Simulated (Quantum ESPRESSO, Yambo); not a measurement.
## CaF2 (Fluorite): changed settings of a GW run in Yambo

What do changed inputs do to GW on CaF2 (Fluorite)?

Program: Yambo 5.3.0. Level of theory: PBE and many-body steps on it, plane waves. Results are calculated unless marked as measured.

## Step 1: The starting structure

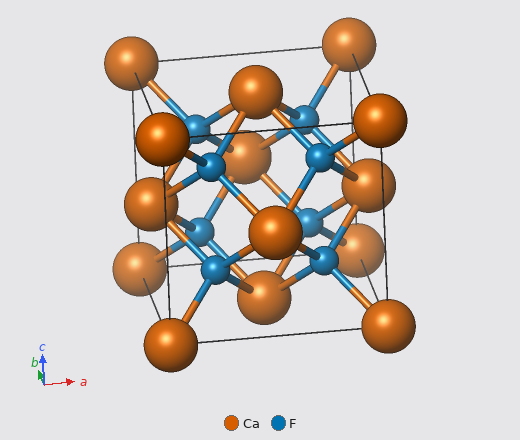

The starting structure, seen slightly off an axis (calcium orange, fluorine blue). This picture shows the conventional cell, with its axes. Some periodic images of atoms are drawn too.

Coordinates:

```cif
data_structure
_symmetry_space_group_name_H-M 'Fm-3m'
_symmetry_Int_Tables_number 225
_cell_length_a 5.4620
_cell_length_b 5.4620
_cell_length_c 5.4620
_cell_angle_alpha 90.000
_cell_angle_beta 90.000
_cell_angle_gamma 90.000
_cell_volume 162.95
loop_
_atom_site_label
_atom_site_type_symbol
_atom_site_symmetry_multiplicity
_atom_site_Wyckoff_symbol
_atom_site_fract_x
_atom_site_fract_y
_atom_site_fract_z
_atom_site_occupancy
Ca1 Ca 4 a 0.00000 0.00000 0.00000 1
F1 F 8 c 0.25000 0.75000 0.75000 1
```

The cell and positions come from the Crystallography Open Database and are kept as given unless a step says otherwise.

## Step 2: Base

This step: Yambo 5.3.0; G0W0 on PBE, plane waves, norm-conserving pseudopotentials.

G0W0 replaces the xc potential by the self-energy, built once from these orbitals. Only a window of levels is corrected, while the sums run over the empty bands that the input names.

gw1.in

```
HF_and_locXC
gw0
dyson
ppa
em1d
rim_cut
RandQpts= 1000000
RandGvec= 1 RL
EXXRLvcs= 72 Ry
VXCRLvcs= 288 Ry
Chimod= "HARTREE"
% BndsRnXp
 1 | 111 |
%
NGsBlkXp= 13 Ry
% LongDrXp
 1 | 1 | 1 |
%
% GbndRnge
 1 | 111 |
%
DysSolver= "n"
ExtendOut
PPAPntXp= 27.21138 eV
% QPkrange
 13 | 13 | 11 | 14 |
 1 | 1 | 11 | 14 |
%
```

On the command line:

```bash
> OMP_NUM_THREADS=1 mpirun -n 4 yambo -F gw1.in -J gw1 -C gw1 > gw1.log
```

Output:

```text
 Yambo, version 5.3.0

 [02] CORE Variables Setup
 =========================

  [... cell, symmetries and grids as in the set-up ...]

  [02.05] Energies & Occupations
  ==============================

  [X] === General ===
  [X] Electronic Temperature                        :  0.000000  0.000000 [eV K]
  [X] Bosonic    Temperature                        :  0.000000  0.000000 [eV K]
  [X] Finite Temperature mode                       : no
  [X] El. density                                   :  0.58914E+24 [cm-3]
  [X] Fermi Level                                   :  3.395697 [eV]

  [X] === Gaps and Widths ===
  [X] Conduction Band Min                           :  7.332239 [eV]
  [X] Valence Band Max                              :  0.000000 [eV]
  [X] Filled Bands                                  :  12
  [X] Empty Bands                                   :   13  111
  [X] Direct Gap                                    :  7.584991 [eV]
  [X] Direct Gap localized at k                     :  1
  [X] Indirect Gap                                  :  7.332239 [eV]
  [X] Indirect Gap between kpts                     :  13   1
  [X] Last valence band width                       :  0.829785 [eV]
  [X] 1st conduction band width                     :  2.070350 [eV]

 [03] Transferred momenta grid and indexing
 ==========================================

 IBZ Q-points                                      :  16
 BZ  Q-points                                      :  216

 K/Q-points units:
 rlu = crystal or reduced units; cc = cartesian coordinates; iku = interal k-units

 Q [ 1]         [rlu]:  0.000000  0.000000  0.000000
 Q [ 2]         [rlu]:  0.65164E-17  0.65164E-17  0.16667
 Q [ 3]         [rlu]:  0.13033E-16  0.13033E-16  0.33333
 Q [ 4]         [rlu]: -0.91463E-17 -0.91463E-17 -0.50000
 Q [ 5]         [rlu]: -0.10256E-16  0.16667      0.16667
 Q [ 6]         [rlu]: -0.16281E-16  0.16667      0.33333
 Q [ 7]         [rlu]:  0.35831E-16  0.16667      0.50000
 Q [ 8]         [rlu]: -0.91463E-17  0.16667     -0.33333
 Q [ 9]         [rlu]: -0.13033E-16  0.16667     -0.16667
 Q [10]         [rlu]:  0.22864E-17  0.33333      0.33333
     [... 4 further rows ...]
 Q [15]         [rlu]:  0.166667  0.333333 -0.333333
 Q [16]         [rlu]:  0.166667 -0.500000 -0.333333

 [04] Coloumb potential Random Integration (RIM)
 ===============================================

  [04.01] RIM initialization
  ==========================

  * Diagonal components only detected *

  8 x (sBL volume)        :  0.033418 [a.u.]
  sBZ random points       :  1000000
  Points outside the sBZ  :   7968281
  RL volume               :  0.902294 [a.u.]
  Integrated volume       :  0.905885 [a.u.]

  [04.02] RIM integrals
  =====================

  Gamma point sphere radius             :  0.058427 [a.u.]
  Points outside the sphere             :   800476
  [Int_sBZ(q=0) 1/q^2]*(Vol_sBZ)^(-1/3) =:  7.776341
                                 should be <:  7.795600

  Summary of Coulomb integrals for non-metallic bands |Q|[au] RIM/Bare

  Q [1] 0.100000E-4 0.997530 * Q [2] 0.175727 1.067779
  Q [5] 0.202912 1.066842 * Q [9] 0.286961 1.030576
  Q [6] 0.336492 1.022482 * Q [3] 0.351454 1.020007
  Q [10] 0.405824 1.016898 * Q [8] 0.442237 1.015050
  Q [14] 0.453725 1.013869 * Q [7] 0.497031 1.011980
  Q [11] 0.527181 1.011262 * Q [4] 0.527181 1.011769
  Q [12] 0.573922 1.010572 * Q [15] 0.600222 1.010060
  Q [13] 0.608736 1.009835 * Q [16] 0.641665 1.009137

 [05] Dipoles
 ============

  [05.01] Setup: observables and procedures
  =========================================

 [06] Dynamic Dielectric Matrix (PPA)
 ====================================

 [WR./gw1//ndb.pp]---------------------------------------------------------------
  Brillouin Zone Q/K grids (IBZ/BZ)                :   16  216   16  216
  RL vectors                                       :   3695 [WF]
  Coulomb cutoff potential                         : none
  Electronic Temperature                           :  0.000000 [K]
  Bosonic    Temperature                           :  0.000000 [K]
  PPA    diel. fun.  energies                      : Perdew, Burke & Ernzerhof(X)+Perdew, Burke & Ernzerhof(C)
  wavefunctions                                    : Perdew, Burke & Ernzerhof(X)+Perdew, Burke & Ernzerhof(C)
  Global Gauge                                     : length
  X matrix size                                    :  259
  X band range                                     :    1  111
  X e/h energy range                               : -1.000000 -1.000000 [eV]
  X Time ordering                                  : R
  X Hxc Kernel                                     : HARTREE
  X Drude frequency                                :  0.000000  0.000000
  X poles                                          :  100.0000 [o/o]
  RL vectors in the sum                            :   3695
  [r,Vnl] included                                 : yes
  Field direction                                  :  0.577350E-5  0.577350E-5  0.577350E-5
  BZ energy Double Grid                            : no
  BZ energy DbGd points                            : 0
  BZ Q point size factor                           : -1.000000
  X Optical Averaged directions                    : none

 [07] Local Exchange-Correlation + Non-Local Fock
 ================================================

 [VXC] Plane waves :  22659
 [EXS] Plane waves :  2837

 QP @ state[ 1 ] K range:  1  1
 QP @ state[ 1 ] b range:  11  14
 QP @ state[ 2 ] K range:  13  13
 QP @ state[ 2 ] b range:  11  14

 [xc] Functional : Perdew, Burke & Ernzerhof(X)+Perdew, Burke & Ernzerhof(C)
 [xc] LIBXC used to calculate xc functional
  PP Number of Atomic Species                      :  2
  NLCC RL compoments                               :  22659
  PP Number of Atomic Species                      :  2
  NLCC RL compoments                               :  22659

 [xc] E_xc :  -14.53478 [Ha]
      E_xc :  -29.06955 [Ry]

  Local XC kind (lXC) : Perdew, Burke & Ernzerhof(X)+Perdew, Burke & Ernzerhof(C)
  Non-Local XC kind (nlXC) : Hartree-Fock

  Corrections @ K [1] :  [eV]
 <11|nlXC|11> = -30.34112  0.48764E-17 <11|lXC|11> = -22.74374 -0.18882E-15
 <12|nlXC|12> = -30.34116  0.55273E-17 <12|lXC|12> = -22.74373 -0.16964E-16
 <13|nlXC|13> = -5.137138 -0.24541E-18 <13|lXC|13> = -9.285668  0.94408E-16
 <14|nlXC|14> = -7.273821  0.10101E-18 <14|lXC|14> = -14.76297  0.000000

  Corrections @ K [13] :  [eV]
 <11|nlXC|11> = -30.12826 -0.23143E-17 <11|lXC|11> = -22.57270  0.000000
 <12|nlXC|12> = -30.75586  0.69088E-17 <12|lXC|12> = -23.18218  0.000000
 <13|nlXC|13> = -7.394417 -0.78839E-18 <13|lXC|13> = -13.31176  0.17702E-16
 <14|nlXC|14> = -8.419534  0.87322E-18 <14|lXC|14> = -15.90138 -0.18882E-15

 [08] Dyson equation: Newton solver
 ==================================

  [08.01] G0W0 (W PPA)
  ====================

  [  GW  ] Bands range     :    1  111
  [GW/PPA] G damping       :  0.100000 [eV]

  QP @ state[ 1 ] K range:  1  1
  QP @ state[ 1 ] b range:  11  14
  QP @ state[ 2 ] K range:  13  13
  QP @ state[ 2 ] b range:  11  14

   Sc/G bands                                       :    1  111
   Sc/G damping                                     :  0.100000 ev
   Sc bands terminator                              : no
   Sx RL components                                 :  2837

   QP @ state[ 1 ] K range                          :  1  1
   QP @ state[ 1 ] b range                          :  11  14
   QP @ state[ 2 ] K range                          :  13  13
   QP @ state[ 2 ] b range                          :  11  14
   GF energies kind                                 : Perdew, Burke & Ernzerhof(X)+Perdew, Burke & Ernzerhof(C)
   GF WF`s kind                                     : Perdew, Burke & Ernzerhof(X)+Perdew, Burke & Ernzerhof(C)
   Xs energies kind                                 : Perdew, Burke & Ernzerhof(X)+Perdew, Burke & Ernzerhof(C)
   Xs WF`s kind                                     : Perdew, Burke & Ernzerhof(X)+Perdew, Burke & Ernzerhof(C)

 [11] Game Over & Game summary
```

Wall time 7 min (4 MPI ranks of Arm Neoverse V1, shared host); peak memory 1.7 GiB.

This step gave:

```yaml
g0w0_gap_on_the_points_computed: 10.27 eV
starting_gap_on_the_mesh: 7.332 eV
k_of_the_valence_top: 0, -0.5, -0.5
k_of_the_conduction_bottom: 0, 0, 0
least_direct_g0w0_gap_on_the_computed_points: 10.59 eV
z_at_the_valence_top: 0.8134
z_at_the_conduction_bottom: 0.8896
```

The gap on the mesh goes from 7.33 eV to 10.27 eV, a correction of +2.94 eV.

## Step 3: Exchange cutoff

gw3.in, as its differences from gw1.in of step 2:

```diff
@@ -8,3 +8,3 @@
 RandGvec= 1 RL
-EXXRLvcs= 72 Ry
+EXXRLvcs= 7 Ry
 VXCRLvcs= 288 Ry
```

On the command line:

```bash
> OMP_NUM_THREADS=1 mpirun -n 4 yambo -F gw3.in -J gw3,gw1_W -C gw3 > gw3.log
```

Output:

```text
 Yambo, version 5.3.0

 [02] CORE Variables Setup
 =========================

  [... cell, symmetries and grids as in the set-up ...]

  [02.05] Energies & Occupations
  ==============================

  [X] === General ===
  [X] Electronic Temperature                        :  0.000000  0.000000 [eV K]
  [X] Bosonic    Temperature                        :  0.000000  0.000000 [eV K]
  [X] Finite Temperature mode                       : no
  [X] El. density                                   :  0.58914E+24 [cm-3]
  [X] Fermi Level                                   :  3.395697 [eV]

  [X] === Gaps and Widths ===
  [X] Conduction Band Min                           :  7.332239 [eV]
  [X] Valence Band Max                              :  0.000000 [eV]
  [X] Filled Bands                                  :  12
  [X] Empty Bands                                   :   13  111
  [X] Direct Gap                                    :  7.584991 [eV]
  [X] Direct Gap localized at k                     :  1
  [X] Indirect Gap                                  :  7.332239 [eV]
  [X] Indirect Gap between kpts                     :  13   1
  [X] Last valence band width                       :  0.829785 [eV]
  [X] 1st conduction band width                     :  2.070350 [eV]

 [03] Transferred momenta grid and indexing
 ==========================================

 IBZ Q-points                                      :  16
 BZ  Q-points                                      :  216

 K/Q-points units:
 rlu = crystal or reduced units; cc = cartesian coordinates; iku = interal k-units

 Q [ 1]         [rlu]:  0.000000  0.000000  0.000000
 Q [ 2]         [rlu]:  0.65164E-17  0.65164E-17  0.16667
 Q [ 3]         [rlu]:  0.13033E-16  0.13033E-16  0.33333
[...]
Q [ 8]         [rlu]: -0.91463E-17  0.16667     -0.33333
 Q [ 9]         [rlu]: -0.13033E-16  0.16667     -0.16667
 Q [10]         [rlu]:  0.22864E-17  0.33333      0.33333
     [... 4 further rows ...]
 Q [15]         [rlu]:  0.166667  0.333333 -0.333333
 Q [16]         [rlu]:  0.166667 -0.500000 -0.333333

 [04] Coloumb potential Random Integration (RIM)
 ===============================================

 Summary of Coulomb integrals for non-metallic bands |Q|[au] RIM/Bare

 Q [1] 0.100000E-4 0.997530 * Q [2] 0.175727 1.067779
 Q [5] 0.202912 1.066842 * Q [9] 0.286961 1.030576
 Q [6] 0.336492 1.022482 * Q [3] 0.351454 1.020007
[...]
Q [12] 0.573922 1.010572 * Q [15] 0.600222 1.010060
 Q [13] 0.608736 1.009835 * Q [16] 0.641665 1.009137

 [05] Dipoles
 ============

  [05.01] Setup: observables and procedures
  =========================================

 [06] Dynamic Dielectric Matrix (PPA)
 ====================================

   Sc/G bands                                       :    1  111
   Sc/G damping                                     :  0.100000 ev
   Sc bands terminator                              : no
   Sx RL components                                 :   89

   QP @ state[ 1 ] K range                          :  1  1
   QP @ state[ 1 ] b range                          :  11  14
   QP @ state[ 2 ] K range                          :  13  13
   QP @ state[ 2 ] b range                          :  11  14
   GF energies kind                                 : Perdew, Burke & Ernzerhof(X)+Perdew, Burke & Ernzerhof(C)
   GF WF`s kind                                     : Perdew, Burke & Ernzerhof(X)+Perdew, Burke & Ernzerhof(C)
   Xs energies kind                                 : Perdew, Burke & Ernzerhof(X)+Perdew, Burke & Ernzerhof(C)
   Xs WF`s kind                                     : Perdew, Burke & Ernzerhof(X)+Perdew, Burke & Ernzerhof(C)

 [11] Game Over & Game summary
```

The job ended after 2.1 min (4 MPI ranks; peak memory 1.7 GiB).

Numbers from this step:

```
G0W0 gap on the points computed              : 7.651 eV
starting gap on the mesh                     : 7.332 eV
k of the valence top                         : 0, -0.5, -0.5
k of the conduction bottom                   : 0, 0, 0
least direct G0W0 gap on the computed points : 8.092 eV
Z at the valence top                         : 0.8134
Z at the conduction bottom                   : 0.8896
```

## Step 4: No random integration

gw4.in, as its differences from gw3.in of step 3:

```diff
@@ -6,5 +6,5 @@
 rim_cut
-RandQpts= 1000000
+RandQpts= 0
 RandGvec= 1 RL
-EXXRLvcs= 7 Ry
+EXXRLvcs= 72 Ry
 VXCRLvcs= 288 Ry
```

On the command line:

```bash
> OMP_NUM_THREADS=1 mpirun -n 4 yambo -F gw4.in -J gw4,gw1_W -C gw4 > gw4.log
```

Output:

```text
 Yambo, version 5.3.0

 [02] CORE Variables Setup
 =========================

  [... cell, symmetries and grids as in the set-up ...]

  [02.05] Energies & Occupations
  ==============================

  [X] === General ===
  [X] Electronic Temperature                        :  0.000000  0.000000 [eV K]
  [X] Bosonic    Temperature                        :  0.000000  0.000000 [eV K]
  [X] Finite Temperature mode                       : no
  [X] El. density                                   :  0.58914E+24 [cm-3]
  [X] Fermi Level                                   :  3.395697 [eV]

  [X] === Gaps and Widths ===
  [X] Conduction Band Min                           :  7.332239 [eV]
  [X] Valence Band Max                              :  0.000000 [eV]
  [X] Filled Bands                                  :  12
  [X] Empty Bands                                   :   13  111
  [X] Direct Gap                                    :  7.584991 [eV]
  [X] Direct Gap localized at k                     :  1
  [X] Indirect Gap                                  :  7.332239 [eV]
  [X] Indirect Gap between kpts                     :  13   1
  [X] Last valence band width                       :  0.829785 [eV]
  [X] 1st conduction band width                     :  2.070350 [eV]

 [03] Transferred momenta grid and indexing
 ==========================================

 IBZ Q-points                                      :  16
 BZ  Q-points                                      :  216

 K/Q-points units:
 rlu = crystal or reduced units; cc = cartesian coordinates; iku = interal k-units

 Q [ 1]         [rlu]:  0.000000  0.000000  0.000000
 Q [ 2]         [rlu]:  0.65164E-17  0.65164E-17  0.16667
 Q [ 3]         [rlu]:  0.13033E-16  0.13033E-16  0.33333
[...]
Q [ 8]         [rlu]: -0.91463E-17  0.16667     -0.33333
 Q [ 9]         [rlu]: -0.13033E-16  0.16667     -0.16667
 Q [10]         [rlu]:  0.22864E-17  0.33333      0.33333
     [... 4 further rows ...]
 Q [15]         [rlu]:  0.166667  0.333333 -0.333333
 Q [16]         [rlu]:  0.166667 -0.500000 -0.333333

 [04] Dipoles
 ============

  [04.01] Setup: observables and procedures
  =========================================

 [05] Dynamic Dielectric Matrix (PPA)
 ====================================

   Sc/G bands                                       :    1  111
   Sc/G damping                                     :  0.100000 ev
   Sc bands terminator                              : no
   Sx RL components                                 :  2837

   QP @ state[ 1 ] K range                          :  1  1
   QP @ state[ 1 ] b range                          :  11  14
   QP @ state[ 2 ] K range                          :  13  13
   QP @ state[ 2 ] b range                          :  11  14
   GF energies kind                                 : Perdew, Burke & Ernzerhof(X)+Perdew, Burke & Ernzerhof(C)
   GF WF`s kind                                     : Perdew, Burke & Ernzerhof(X)+Perdew, Burke & Ernzerhof(C)
   Xs energies kind                                 : Perdew, Burke & Ernzerhof(X)+Perdew, Burke & Ernzerhof(C)
   Xs WF`s kind                                     : Perdew, Burke & Ernzerhof(X)+Perdew, Burke & Ernzerhof(C)

 [10] Game Over & Game summary
```

Elapsed: 2.1 min, on 4 MPI ranks; peak memory 1.7 GiB; 8.3 min of CPU time.

This step gave:

| Quantity | Value |
| --- | --- |
| G0W0 gap on the points computed | 10.17 eV |
| starting gap on the mesh | 7.332 eV |
| k of the valence top | 0, -0.5, -0.5 |
| k of the conduction bottom | 0, 0, 0 |
| least direct G0W0 gap on the computed points | 10.49 eV |
| Z at the valence top | 0.8155 |
| Z at the conduction bottom | 0.8920 |

## Step 5: Pole fitted at another frequency

gw5.in, as its differences from gw4.in of step 4:

```diff
@@ -6,3 +6,3 @@
 rim_cut
-RandQpts= 0
+RandQpts= 1000000
 RandGvec= 1 RL
@@ -23,3 +23,3 @@
 ExtendOut
-PPAPntXp= 27.21138 eV
+PPAPntXp= 5 eV
 % QPkrange
```

On the command line:

```bash
> OMP_NUM_THREADS=1 mpirun -n 4 yambo -F gw5.in -J gw5 -C gw5 > gw5.log
```

Output:

```text
 Yambo, version 5.3.0

 [02] CORE Variables Setup
 =========================

  [... cell, symmetries and grids as in the set-up ...]

  [02.05] Energies & Occupations
  ==============================

  [X] === General ===
  [X] Electronic Temperature                        :  0.000000  0.000000 [eV K]
  [X] Bosonic    Temperature                        :  0.000000  0.000000 [eV K]
  [X] Finite Temperature mode                       : no
  [X] El. density                                   :  0.58914E+24 [cm-3]
[...]
QP @ state[ 1 ] b range                          :  11  14
   QP @ state[ 2 ] K range                          :  13  13
   QP @ state[ 2 ] b range                          :  11  14
   GF energies kind                                 : Perdew, Burke & Ernzerhof(X)+Perdew, Burke & Ernzerhof(C)
   GF WF`s kind                                     : Perdew, Burke & Ernzerhof(X)+Perdew, Burke & Ernzerhof(C)
   Xs energies kind                                 : Perdew, Burke & Ernzerhof(X)+Perdew, Burke & Ernzerhof(C)
   Xs WF`s kind                                     : Perdew, Burke & Ernzerhof(X)+Perdew, Burke & Ernzerhof(C)

 [11] Game Over & Game summary
```

Run time: 7.1 min. Hardware: 4 MPI ranks; peak memory 1.7 GiB.

This step gave:

```
G0W0 gap on the points computed              : 10.20 eV
starting gap on the mesh                     : 7.332 eV
k of the valence top                         : 0, -0.5, -0.5
k of the conduction bottom                   : 0, 0, 0
least direct G0W0 gap on the computed points : 10.52 eV
```

Against G0W0 in Yambo (6×6×6 mesh, 111 bands, screening to 176.9 eV, Godby-Needs plasmon pole), the gap moves by −0.070 eV.

[end of part 1 of 2]

[Paths, hosts, dates, memory and timing lines, banners, echoed tables and standing remarks are left out of the program output.]

[Logs are printed without paths, hosts, clocks, repeated set-up lines and the standing remarks that a program may print on its own settings, such as how far it seeks lower states.]

[Runs of the session that timed out or met a known fault of the program may be left out.]

[Hosts, paths, dates, database ids (printed as entryN), source tags and the programs' standing remarks are cut or masked in the printed files.]

[This study's Quantum ESPRESSO runs used version 7.5.]
